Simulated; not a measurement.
# ZnNi3C (Pm-3m): a soft mode frozen in

Aim: this structure of ZnNi3C (Pm-3m) is to be tested for unstable modes, and one is followed downhill.

Method: DFT PBEsol, scalar-relativistic, plane waves, PAW; PAW set soft_1.

### Step 1. Set-up

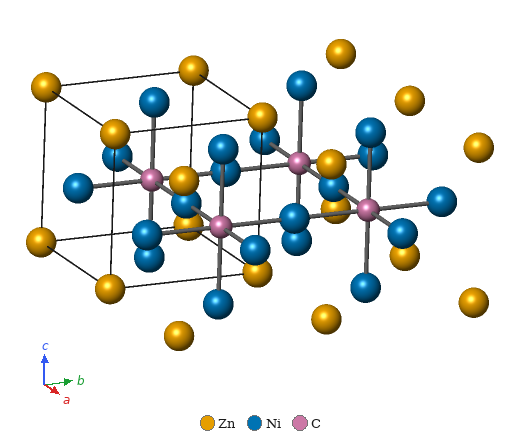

The starting structure, seen slightly off an axis (zinc orange, nickel blue, carbon pink). 2×2×1 cells are drawn. Some periodic images of atoms are drawn too.

### Step 2. Phonons on a q mesh

The cell comes from relaxations at this level that are not shown. Stability and thermal properties need the whole zone. Linear response on a 2×2×2 q mesh gives force constants as far as a supercell of that size would.

input.yaml

```yaml
crystal:
  lattice:
    - [3.7198786686, 0.0, 0.0]
    - [0.0, 3.7198786686, 0.0]
    - [0.0, 0.0, 3.7198786686]
  atoms:
    - { symbol: Zn, position: [0.0, 0.0, 0.0] }
    - { symbol: Ni, position: [0.0, 0.5, 0.5] }
    - { symbol: Ni, position: [0.5, 0.5, 0.0] }
    - { symbol: Ni, position: [0.5, 0.0, 0.5] }
    - { symbol: C, position: [0.5, 0.5, 0.5] }
kpoints:
  mp_grid: { grid: [12, 12, 12] }
hamiltonian:
  xc: pbesol
  pseudopotentials: { kind: paw, paw: { folder: soft_1 }, xc_functional: pbe }
scf:
  occupations: { method: methfessel_paxton, width: 0.2 }
output:
  eigenvalues: true
phonons:
  method: dfpt
  qmesh: [2, 2, 2]
  temperatures: { t_max: 1000, t_step: 50 }
  qpath:
    path:
      - [[0.0, 0.0, 0.0], [0.0, 0.5, 0.0], [0.5, 0.5, 0.0], [0.0, 0.0, 0.0], [0.5, 0.5, 0.5], [0.0, 0.5, 0.0]]
      - [[0.5, 0.5, 0.5], [0.5, 0.5, 0.0]]
    npoints: 10
```

Run with:

```bash
$ dft run input.yaml --threads 4 --pin off --max-ram 10240MiB --backend cpu --events-out ev --progress --plain --runs-dir out
```

Numbers of over 12 decimals in the logs are rounded to 6 here.

Output:

```text
Engine: dft, x86_64-unknown-linux-gnu
Pseudopotentials: kind: paw
Pseudopotential: Zn, paw, valence charge 12, recommended cutoff 420 eV (normal), soft_1/Zn.paw
Pseudopotential: Ni, paw, valence charge 18, recommended cutoff 420 eV (normal), soft_1/Ni.paw
Pseudopotential: C, paw, valence charge 4, recommended cutoff 420 eV (normal), soft_1/C.paw
Functional definition: PBEsol
  exchange = pbesol_x
  correlation = pbesol_c
Crystal: 5 atoms, lattice volume = 51.474 Å³
Basis set: ecut = 420 eV, 1021 PW (Γ), exchange–correlation on 50×50×50 points (8 copies of the dense FFT grid, shifted against one another)
Bands: 42, of which v1, the nominal top of the filled ones, is band 35 counted from 1 (34 counted from 0)
Symmetry: 48 space group operations
k-points: 84 of 1728
Non-local potential: Zn, projectors of the file, l = 0: 2, l = 1: 2, l = 2: 3, l = 3: 1
Non-local potential: Ni, projectors of the file, l = 0: 3, l = 1: 2, l = 2: 3, l = 3: 1
Non-local potential: C, projectors of the file, l = 0: 2, l = 1: 2, l = 2: 1
PAW form: soft (Blöchl's): semilocal exchange-correlation on the pseudo side does not see the compensation charge
PAW frozen core: Zn, regenerated for the run's functional, and the local potential with it (the file was generated under x = pbe(κ = 0.804, μ = 0.219515), c = pbe(β = 0.066725))
PAW frozen core: Ni, regenerated for the run's functional, and the local potential with it (the file was generated under x = pbe(κ = 0.804, μ = 0.219515), c = pbe(β = 0.066725))
PAW frozen core: C, regenerated for the run's functional, and the local potential with it (the file was generated under x = pbe(κ = 0.804, μ = 0.219515), c = pbe(β = 0.066725))
PAW one-centre angular grid: Zn, 590 points (default); XC on 64 Gauss nodes
PAW one-centre angular grid: Ni, 590 points (default); XC on 64 Gauss nodes
PAW one-centre angular grid: C, 110 points (default); XC on 64 Gauss nodes
Initial density: superposition of atomic densities (chi_scale 0.1, normalization cell, long waves kept (reshape's long-wave potential 0.01 eV rms))
Initial wavefunctions: pseudopotential atomic-orbital guess
Functional: x = pbesol(κ = 0.804, μ = 0.123457), c = pbesol(β = 0.046)
SCF iter   1: F=—  HF=-20944.022438 eV  |F-HF|=—  |Δ(HF+E_count)|=         —  Δρ=7.30e-2  dr2=3.40e0  ethr=3.10e-3  ⟨swp⟩=5.6  Hψ=13306  notcnv=0
preconditioner: auto → Kerker (q_TF=auto, 2.872 Å⁻¹)  [metal: Δε(μ)=0.005 eV  Ē_g=8.734 eV  σ=0.200 eV  W_gap=0.02  n_scr=18 (ndim 8)  ℏωp=35.1 eV  f_vac=0.000  D(μ)=5.50/eV (n_scr^D=80)]
SCF iter   2: F=—  HF=-20943.393516 eV  |F-HF|=—  |Δ(HF+E_count)|=   6.29e-1  S|Δr|=    0.00e0  Δρ=3.47e-2  dr2=1.13e0  ethr=3.10e-3  ⟨swp⟩=2.3  Hψ=4631  notcnv=0  defer=141
SCF iter   3: F=—  HF=-20943.097962 eV  |F-HF|=—  |Δ(HF+E_count)|=   2.96e-1  S|Δr|=    0.00e0  Δρ=1.74e-2  dr2=3.22e-1  ethr=1.61e-3  ⟨swp⟩=2.0  Hψ=6297  notcnv=0  defer=142
SCF iter   4: F=—  HF=-20943.016328 eV  |F-HF|=—  |Δ(HF+E_count)|=   8.16e-2  S|Δr|=    0.00e0  Δρ=7.53e-3  dr2=2.48e-2  ethr=4.60e-4  ⟨swp⟩=2.0  Hψ=5601  notcnv=0  defer=142
SCF iter   5: F=—  HF=-20943.014019 eV  |F-HF|=—  |Δ(HF+E_count)|=   2.31e-3  S|Δr|=    0.00e0  Δρ=4.04e-3  dr2=4.59e-3  ethr=3.54e-5  ⟨swp⟩=2.0  Hψ=5172  notcnv=0  defer=142
SCF iter   6: F=—  HF=-20943.013004 eV  |F-HF|=—  |Δ(HF+E_count)|=   1.01e-3  S|Δr|=    0.00e0  Δρ=1.58e-3  dr2=6.14e-4  ethr=6.56e-6  ⟨swp⟩=2.0  Hψ=5249  notcnv=0  defer=142
SCF iter   7: F=—  HF=-20943.012774 eV  |F-HF|=—  |Δ(HF+E_count)|=   2.30e-4  S|Δr|=    0.00e0  Δρ=2.84e-4  dr2=2.57e-5  ethr=8.77e-7  ⟨swp⟩=2.0  Hψ=5256  notcnv=0  defer=142
SCF iter   8: F=—  HF=-20943.012764 eV  |F-HF|=—  |Δ(HF+E_count)|=   1.01e-5  S|Δr|=    0.00e0  Δρ=9.89e-5  dr2=4.36e-6  ethr=3.67e-8  ⟨swp⟩=2.2  Hψ=5102  notcnv=0  defer=142
SCF iter   9: F=—  HF=-20943.012777 eV  |F-HF|=—  |Δ(HF+E_count)|=   1.26e-5  S|Δr|=    0.00e0  Δρ=2.28e-5  dr2=1.82e-7  ethr=6.23e-9  ⟨swp⟩=2.7  Hψ=5537  notcnv=0  defer=142
SCF iter  10: F=—  HF=-20943.012777 eV  |F-HF|=—  |Δ(HF+E_count)|=   4.83e-8  S|Δr|=    0.00e0  Δρ=6.01e-6  dr2=8.06e-9  ethr=2.60e-10  ⟨swp⟩=2.1  Hψ=5503  notcnv=0  defer=142
[...]
SCF 1 converged in 14 iterations: F = -20943.012777 eV  dr2 = 2.96e-12
  greatest PAW one-centre occupation: 1.001 electrons in one spin orbital (limit 2), on the Ni atom at site 1 (counted from 0), in its partial waves of l = 1
Initial density: read from a saved state, or passed on in memory by an earlier SCF of this step, an earlier step, the calling program or the single point that the run made first
[...]
SCF iter   1: F=—  HF=-20943.012762 eV  |F-HF|=—  |Δ(HF+E_count)|=         —  Δρ=3.32e-6  dr2=4.61e-9  ethr=1.77e-6  ⟨swp⟩=2.3  Hψ=20390  notcnv=0
eigensolver tolerance schedule: the retry pair's looser diagonalisation over-reported the residual by 268885.85 of it (diagonalisation noise at an unbounded share of the residual, at the tolerance the schedule requests for it); recorded, not acted on — ethr = c·dr2/N_el stays at c = 1.0e-1
preconditioner: auto → Kerker (q_TF=auto, 2.872 Å⁻¹)  [metal: Δε(μ)=0.028 eV  Ē_g=8.879 eV  σ=0.200 eV  W_gap=0.12  n_scr=18 (ndim 8)  ℏωp=35.1 eV  f_vac=0.000  D(μ)=4.85/eV (n_scr^D=56)]
SCF iter   2: F=—  HF=-20943.012777 eV  |F-HF|=—  |Δ(HF+E_count)|=   1.47e-5  S|Δr|=    0.00e0  Δρ=2.57e-6  dr2=1.89e-9  ethr=6.59e-12  ⟨swp⟩=4.3  Hψ=11901  notcnv=0
SCF iter   3: F=—  HF=-20943.012777 eV  |F-HF|=—  |Δ(HF+E_count)|=  3.64e-10  S|Δr|=    0.00e0  Δρ=1.32e-6  dr2=5.66e-10  ethr=2.70e-12  ⟨swp⟩=2.0  Hψ=5245  notcnv=0
SCF iter   4: F=—  HF=-20943.012777 eV  |F-HF|=—  |Δ(HF+E_count)|=  8.73e-11  S|Δr|=    0.00e0  Δρ=6.70e-7  dr2=1.76e-10  ethr=1.00e-12  ⟨swp⟩=1.0  Hψ=3528  notcnv=0
SCF iter   5: F=—  HF=-20943.012777 eV  |F-HF|=—  |Δ(HF+E_count)|=  2.18e-11  S|Δr|=    0.00e0  Δρ=5.18e-7  dr2=1.11e-10  ethr=1.00e-12  ⟨swp⟩=1.0  Hψ=3528  notcnv=0
SCF iter   6: F=—  HF=-20943.012777 eV  |F-HF|=—  |Δ(HF+E_count)|=  1.09e-11  S|Δr|=    0.00e0  Δρ=3.48e-7  dr2=5.01e-11  ethr=1.00e-12  ⟨swp⟩=1.0  Hψ=3528  notcnv=0
SCF iter   7: F=—  HF=-20943.012777 eV  |F-HF|=—  |Δ(HF+E_count)|=  3.64e-12  S|Δr|=    0.00e0  Δρ=3.72e-7  dr2=5.68e-11  ethr=1.00e-12  ⟨swp⟩=1.0  Hψ=3528  notcnv=0
SCF iter   8: F=—  HF=-20943.012777 eV  |F-HF|=—  |Δ(HF+E_count)|=  3.64e-12  S|Δr|=    0.00e0  Δρ=2.34e-7  dr2=2.17e-11  ethr=1.00e-12  ⟨swp⟩=1.0  Hψ=3528  notcnv=0
SCF iter   9: F=—  HF=-20943.012777 eV  |F-HF|=—  |Δ(HF+E_count)|=  3.64e-12  S|Δr|=    0.00e0  Δρ=1.60e-7  dr2=1.07e-11  ethr=1.00e-12  ⟨swp⟩=1.0  Hψ=3528  notcnv=0
SCF iter  10: F=-20943.012777 eV  HF=-20943.012777 eV  |F-HF|=7.28e-12  |Δ(HF+E_count)|=  7.28e-12  S|Δr|=    0.00e0  Δρ=6.17e-8  dr2=1.50e-12  ethr=1.00e-12  ⟨swp⟩=2.1  Hψ=6057  notcnv=0
SCF 2 converged in 10 iterations: F = -20943.012777 eV  dr2 = 1.50e-12
  greatest PAW one-centre occupation: 1.001 electrons in one spin orbital (limit 2), on the Ni atom at site 3 (counted from 0), in its partial waves of l = 1
phonons: the bands overlap, so this run is a metal and interpolates without the dipole-dipole term. If the crystal is really an insulator or semiconductor, its LO-TO splitting is missing
NSCF: frozen V_eff on 84 k-points
NSCF: frozen V_eff on 343 k-points
DFPT response loops at q = (0, 0, 0) (fractional): preconditioner auto → Kerker (q_TF=auto, 2.872 Å⁻¹) (partly filled bands, converged f_vac=0.000); β = 1.00, the filter's whole step (`scf.mixing.beta` (0.50) is not read by the response loops under this deck's `scf.mixing.preconditioner`; to damp them name `kerker` or `kerker_dos`, under which they read `scf.mixing.beta`, and type it under 1.00, their step now; both keys bind the ground state too); Broyden in place of MSR1
NSCF: frozen V_eff on 686 k-points
DFPT response loops at q = (0, 0, -0.5) (fractional): mixed as the last ones told, above
NSCF: frozen V_eff on 686 k-points
DFPT response loops at q = (0, -0.5, -0.5) (fractional): mixed as the last ones told, above
NSCF: frozen V_eff on 686 k-points
DFPT response loops at q = (-0.5, -0.5, -0.5) (fractional): mixed as the last ones told, above
SCF converged after 14 iterations
Stability not checked: this state was not tested for a lower state beside it, because cold or Methfessel-Paxton smearing, or corrected tetrahedra, fill the levels in a way that the test cannot read (fill_not_monotonic; see scf.lower_state_search)
Free energy (F): -20943.012777 eV
Harris-Foulkes:  -20943.012777 eV  (|F-HF|=7.28e-12)
Internal energy: -20943.003201 eV  (E = F + TS)
E sigma→0 (E₀):  -20943.010383 eV
Entropy (-TS):   -0.009576 eV (-1.915 meV/atom)
Fermi energy:    16.026073 eV
--- Per-component energies (eV) ---
  E_band       = -836.358285
  E_kinetic    = 1260.341814
  E_local      = -10807.622893  (includes V_loc(G=0)·N_el)
  E_nonlocal   = 496.552906
  E_hartree    = 5489.435720
  E_xc         = -463.585966
  E_vxc        = -548.771374  (∫ρ·V_xc dr)
  E_paw        = -6820.839172  (= ΣΔE_a)
  E_vpaw       = -2215.732656  (= ΣTr[D̂ρ^β])
  E_aug_tail   = 0.002468  (compensation charges beyond the density's cutoff)
  E_ewald      = -10098.698403
  E_core_change = 1.410324  (= ΣΔE_core)
  E_smearing   = -0.009576  (= −TS)
  E_closure    = -0.000000  (closes the sum)
  Σ components = -20943.012777   (vs F -20943.012777, Δ=0.00e0)
--- Band table (eV; the first three rows and the last of 84) ---
  k-point 0: bands = [... 31 lower, 14.7342, 15.2465, 15.2465, 15.2465, 15.5580, 18.9392, 20.6657, 20.6657, ... 3 higher]
  k-point 1: bands = [... 31 lower, 14.7248, 15.2465, 15.2965, 15.2965, 15.5319, 18.9514, 20.3888, 20.7230, ... 3 higher]
  k-point 2: bands = [... 31 lower, 14.6990, 15.2467, 15.4506, 15.4506, 15.4548, 18.9961, 20.0049, 20.8723, ... 3 higher]
  k-point 83: bands = [... 31 lower, 14.9814, 14.9814, 15.3194, 15.3194, 15.3194, 17.6194, 17.6194, 17.6194, ... 3 higher]
--- Phonons (Γ-DFPT): 4 representative perturbations + reference (Σ response iterations 15) ---
  ASR residual: 2.352e-5 → 0.000e0 eV/Å²; symmetrization residual: 1.871e-6 eV/Å²
  ASR residual per site (eV/Å²): 2.06e-6 2.35e-5 2.35e-5 2.35e-5 3.16e-6
  Γ frequencies (cm⁻¹): 0.00 0.00 0.00 147.85 147.85 147.85 158.01 158.01 158.01 184.60 184.60 184.60 633.88 633.88 633.88
--- Phonons (arbitrary-q DFPT): 4 irreducible q on the 2×2×2 mesh ---
  q = [0.0000, 0.0000, 0.0000] (star 1, of the zone-centre solve; hermiticity 1.80e-7, symmetrization 1.68e-12): -0.00 0.00 0.00 147.85 147.85 147.85 158.01 158.01 158.01 184.60 184.60 184.60 633.88 633.88 633.88
  q = [0.0000, 0.0000, -0.5000] (star 3, 9 solved perturbations in 2646 linear systems a pass and spin channel, the states on 343 of 1728 k-point pairs; hermiticity 6.41e-8, symmetrization 8.80e-12): -48.38 -48.38 42.39 109.96 109.96 114.32 151.76 151.76 153.09 179.42 179.42 311.84 632.45 632.45 727.58
  q = [0.0000, -0.5000, -0.5000] (star 3, 9 solved perturbations in 2646 linear systems a pass and spin channel, the states on 343 of 1728 k-point pairs; hermiticity 1.97e-7, symmetrization 1.16e-11): 37.77 37.77 55.63 73.70 86.01 86.01 145.40 163.56 163.56 171.17 266.97 360.11 627.36 741.89 741.89
  q = [-0.5000, -0.5000, -0.5000] (star 1, 4 solved perturbations in 931 linear systems a pass and spin channel, the states on 343 of 1728 k-point pairs; hermiticity 1.09e-7, symmetrization 8.26e-12): 6.42 6.42 6.42 101.33 101.33 101.33 186.07 186.07 186.07 270.31 270.31 402.59 750.75 750.75 750.75
  sum rule: each row above includes the acoustic sum rule's correction from the zone centre's row sums; it moved no ω² by more than (0.33 cm⁻¹)²
  mesh force constants: q→R imaginary residual 2.88e-18; ASR residual 2.352e-5 → 0.000e0 eV/Å²; symmetrization residual 2.487e-14 eV/Å²
  interpolated dispersion: 62 rows × 15 modes
  density of states and harmonic sums: on the 18×18×18 q-mesh, interpolated from the force constants of a 2×2×2 supercell (no non-analytic term)
  largest difference from the sums on the solved wave vectors: F 1.14e-1 eV, S 1.87e-4 and C_V 7.32e-5 eV/K
  zero-point energy: 0.231725 eV/cell   skipped modes (ω ≤ 0): 71, of them read as no rigid motion or as one in doubt: 68 (2.747e-1 modes/cell left out, lowest -48.38 cm⁻¹)   left out of the sums: 1.83e-2 of the cell's modes: C_V's classical limit lies that fraction below 3 k_B per atom; for a crystal, a wire or a layer, F and S can be off by more, and a phonons.interpolated_qmesh denser along its periods is the remedy for the sampling
```

Wall time 6.4 min (4 threads of Intel Xeon Platinum 8375C at 2.90GHz (Ice Lake), shared host); peak memory 2.3 GiB.

This run has no spin polarisation, although Ni can carry a moment.

Numbers from this step:

* volume per atom: 10.29 Å³
* gap on the k-mesh: 0 eV
* sum-rule residual before enforcement: 2.35e-5 eV/Å²
* lowest frequency on the path: -48.38 cm⁻¹
* point group: m-3m
* highest frequency on the path or at a solved wavevector: 750.8 cm⁻¹
* highest optical mode at the zone centre (no LO-TO term): 633.9 cm⁻¹
* lowest optical zone-centre mode: 147.8 cm⁻¹
* lowest mode on the q mesh (acoustic modes at Γ apart): -48.38 cm⁻¹

Frequencies (cm⁻¹) solved at each irreducible wavevector; negative means imaginary. Frequencies by wavevector, by row:

| q in reciprocal lattice units | star | mode 1 | mode 2 | mode 3 | mode 4 | mode 13 | mode 14 | mode 15 |
| --- | --- | --- | --- | --- | --- | --- | --- | --- |
| 0 0 0 | 1 | 0 | 0 | 0 | 147.8 | 633.9 | 633.9 | 633.9 |
| 0 0 -0.5 | 3 | -48.4 | -48.4 | 42.4 | 110 | 632.5 | 632.5 | 727.6 |
| 0 -0.5 -0.5 | 3 | 37.8 | 37.8 | 55.6 | 73.7 | 627.4 | 741.9 | 741.9 |
| -0.5 -0.5 -0.5 | 1 | 6.4 | 6.4 | 6.4 | 101.3 | 750.8 | 750.8 | 750.8 |

Interpolated from a 2×2×2 q mesh, rough between the solved points. The phonon branches at the labelled points (cm⁻¹):

| point | branch 1 | branch 2 | branch 3 | branch 4 | branch 12 | branch 13 | branch 14 | branch 15 |
| --- | --- | --- | --- | --- | --- | --- | --- | --- |
| Γ | 0 | 0 | 0 | 148 | 185 | 634 | 634 | 634 |
| X | -48 | -48 | 42 | 110 | 312 | 632 | 632 | 728 |
| M | 38 | 38 | 56 | 74 | 360 | 627 | 742 | 742 |
| Γ | 0 | 0 | 0 | 148 | 185 | 634 | 634 | 634 |
| R | 6 | 6 | 6 | 101 | 403 | 751 | 751 | 751 |
| X | -48 | -48 | 42 | 110 | 312 | 632 | 632 | 728 |
| jump to R | 6 | 6 | 6 | 101 | 403 | 751 | 751 | 751 |
| M | 38 | 38 | 56 | 74 | 360 | 627 | 742 | 742 |

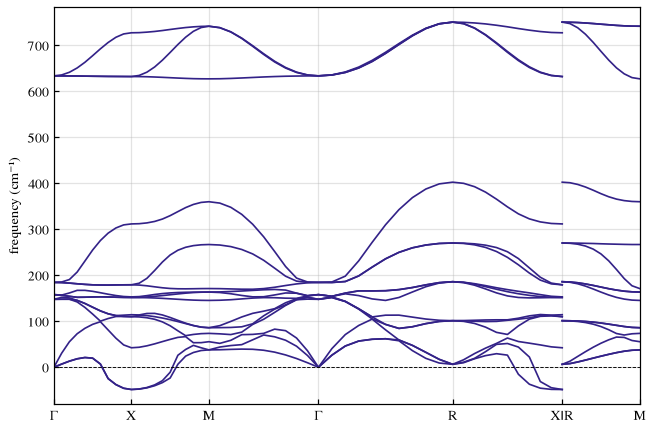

Phonon branches along the path.

Symmetry leaves 4 wavevectors to solve. The lowest mode among them, the acoustic zeros apart, lies at q = (0, 0, -0.5) and is imaginary, 48.4i cm⁻¹, so the energy falls along it.

### Step 3. The mode frozen in, largest atomic shift 0 Å

The mode followed lies at q = (0, 0, -0.5) with frequency 48.4i cm⁻¹ and is 2-fold degenerate, the softest among the wavevectors solved. At small amplitude the distorted cell has space group no. 63 by a symmetry search on the positions. The undistorted cell that holds it gives the zero of energy on the same k mesh.

System of this step: ZnNi3C. It takes space group Pm-3m (No. 221, cubic). Conventional cell: a = 3.720 Å, b = 3.720 Å, c = 3.720 Å, α = 90.00°, β = 90.00°, γ = 90.00°. Nearest to Zn lie 12 Ni at 2.63 Å. Ni has 2 C at 1.86 Å and 8 Ni at 2.63 Å and 4 Zn at 2.63 Å nearest. Nearest to Ni lie 2 C at 1.86 Å and 8 Ni at 2.63 Å and 4 Zn at 2.63 Å. C has 6 Ni at 1.86 Å nearest. Farther neighbours are not listed.

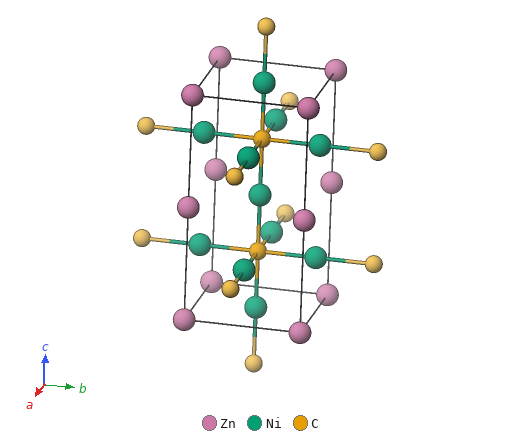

The cell of this step (zinc pink, nickel teal, carbon orange). Some periodic images of atoms are drawn too.

input.yaml

```yaml
crystal:
  lattice:
    - [3.7198786686, 0.0, 0.0]
    - [0.0, 3.7198786686, 0.0]
    - [0.0, 0.0, 7.4397573372]
  atoms:
    - { symbol: Zn, position: [0.0, 0.0, 0.0] }
    - { symbol: Zn, position: [0.0, 0.0, 0.5] }
    - { symbol: Ni, position: [0.0, 0.5, 0.25] }
    - { symbol: Ni, position: [0.0, 0.5, 0.75] }
    - { symbol: Ni, position: [0.5, 0.5, 0.0] }
    - { symbol: Ni, position: [0.5, 0.5, 0.5] }
    - { symbol: Ni, position: [0.5, 0.0, 0.25] }
    - { symbol: Ni, position: [0.5, 0.0, 0.75] }
    - { symbol: C, position: [0.5, 0.5, 0.25] }
    - { symbol: C, position: [0.5, 0.5, 0.75] }
kpoints:
  mp_grid: { grid: [10, 10, 6] }
hamiltonian:
  xc: pbesol
  pseudopotentials: { kind: paw, paw: { folder: soft_1 }, xc_functional: pbe }
scf:
  occupations: { method: methfessel_paxton, width: 0.2 }
output:
  forces: true
  stress: true
  eigenvalues: true
```

Output:

```text
[...]
Crystal: 10 atoms, lattice volume = 102.948 Å³
Basis set: ecut = 420 eV, 2041 PW (Γ), exchange–correlation on 50×50×100 points (8 copies of the dense FFT grid, shifted against one another)
Bands: 84, of which v1, the nominal top of the filled ones, is band 70 counted from 1 (69 counted from 0)
Symmetry: 32 space group operations
[...]
k-points: 84 of 600
[...]
k-point 0: bands = [... 66 lower, 15.2465, 15.2470, 15.2478, 15.5588, 16.2282, 16.2282, 18.9391, 19.2444, ... 10 higher]
  k-point 1: bands = [... 66 lower, 15.2478, 15.2965, 15.2965, 15.5327, 16.1506, 16.1506, 18.9513, 19.2223, ... 10 higher]
  k-point 2: bands = [... 66 lower, 15.2476, 15.4504, 15.4504, 15.4556, 15.9471, 15.9471, 18.9958, 19.1603, ... 10 higher]
  k-point 83: bands = [... 66 lower, 15.4682, 15.4682, 15.8043, 15.8043, 15.8043, 15.8043, 17.4676, 17.4676, ... 10 higher]
[key lines of the parts left out:]
SCF converged after 10 iterations
Free energy (F): -41886.027523 eV
Fermi energy:    16.024585 eV
P = ⅓ Tr σ = -0.0104 GPa (-0.104 kbar)
```

Elapsed: 11 s, on 4 threads; peak memory 0.89 GiB.

This step gave:

```
pressure                         : -0.01039 GPa
energy from the undistorted cell : 0 meV/atom
```

The run ends at a pressure of -0.01 GPa.

### Step 4. The mode frozen in, largest atomic shift 0.08 Å

The atoms are moved along the unstable eigenvector, the largest shift by 0.08 Å, with the cell fixed.

input.yaml, the sections that differ from step 3:

```yaml
crystal:
  lattice:
    - [3.7198786686, 0.0, 0.0]
    - [0.0, 3.7198786686, 0.0]
    - [0.0, 0.0, 7.4397573372]
  atoms:
    - { symbol: Zn, position: [-0.0050364673, -0.0050364673, 0.0] }
    - { symbol: Zn, position: [0.0050364673, 0.0050364673, 0.5] }
    - { symbol: Ni, position: [0.0, 0.5, 0.25] }
    - { symbol: Ni, position: [0.0, 0.5, 0.75] }
    - { symbol: Ni, position: [0.4847929066, 0.4847929066, 0.0] }
    - { symbol: Ni, position: [0.5152070934, 0.5152070934, 0.5] }
    - { symbol: Ni, position: [0.5, 0.0, 0.25] }
    - { symbol: Ni, position: [0.5, 0.0, 0.75] }
    - { symbol: C, position: [0.5, 0.5, 0.25] }
    - { symbol: C, position: [0.5, 0.5, 0.75] }
# kpoints, hamiltonian, scf, output: as in step 3
```

Output:

```text
[...]
Crystal: 10 atoms, lattice volume = 102.948 Å³
Basis set: ecut = 420 eV, 2041 PW (Γ), exchange–correlation on 50×50×100 points (8 copies of the dense FFT grid, shifted against one another)
Bands: 84, of which v1, the nominal top of the filled ones, is band 70 counted from 1 (69 counted from 0)
Symmetry: 8 space group operations
[...]
k-points: 124 of 600
[...]
k-point 0: bands = [... 66 lower, 15.2462, 15.2470, 15.2615, 15.5547, 16.1909, 16.2103, 18.9252, 19.2201, ... 10 higher]
  k-point 1: bands = [... 66 lower, 15.2471, 15.2824, 15.3133, 15.5271, 16.1142, 16.1357, 18.9370, 19.1989, ... 10 higher]
  k-point 2: bands = [... 66 lower, 15.2470, 15.4337, 15.4453, 15.4665, 15.9155, 15.9409, 18.9798, 19.1388, ... 10 higher]
  k-point 123: bands = [... 66 lower, 15.4645, 15.4645, 15.8047, 15.8047, 15.8073, 15.8073, 17.4649, 17.4649, ... 10 higher]
[key lines of the parts left out:]
SCF converged after 10 iterations
Free energy (F): -41886.028700 eV
Fermi energy:    16.029884 eV
P = ⅓ Tr σ = 0.0060 GPa (0.060 kbar)
```

The job ended after 18 s (4 threads; peak memory 1.1 GiB; 69 s of CPU time).

Numbers from this step:

* pressure: 0.006005 GPa
* energy from the undistorted cell: -0.276 meV/atom

The energy, extrapolated to zero smearing, is -0.28 meV/atom against the undistorted cell.

The run ends at a pressure of 0.01 GPa, with forces up to 0.019 eV/Å.

(Continued in part 2 of 3.)

[Logs are printed without paths, hosts, clocks, repeated set-up lines and the standing remarks that a program may print on its own settings, such as how far it seeks lower states.]

[Hosts, paths, dates, database ids (printed as entryN), source tags and the programs' standing remarks are cut or masked in the printed files.]
